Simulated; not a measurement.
# The band structure of SiO₂

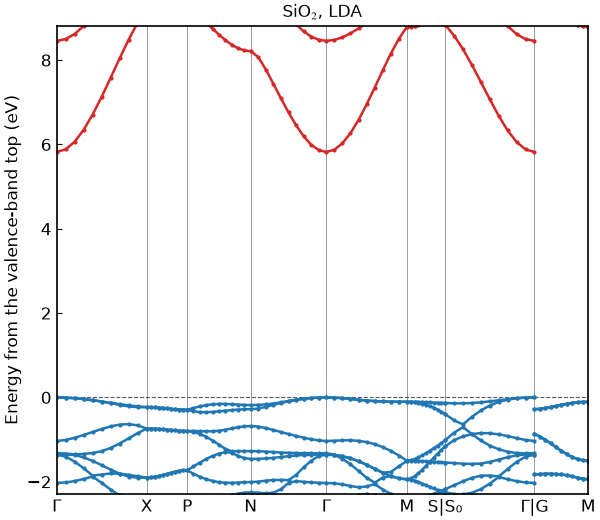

SiO₂ (space group I4̄2d, No. 122), a = 4.748 Å and c = 7.488 Å. These bands were taken from an LDA calculation by the program (a plane-wave cutoff of 420 eV and 6 × 6 × 6 k-points). Dots are the computed points. Zero is the top of the valence band.

Both band edges lie at Γ on this path. The gap is 5.82 eV and direct on this path, to within 0.01 eV. Gaps from LDA tend to fall short of measured ones, often by a third or more.

The run (SCF and bands, LDA, SiO2, 6 atoms, k-mesh 6×6×6, cutoff 420 eV) took 9.6 s on 1 × NVIDIA H100 80GB HBM3 (shared by up to 6 runs) with 3 threads of AMD EPYC 7R13 (Zen 3), shared host.
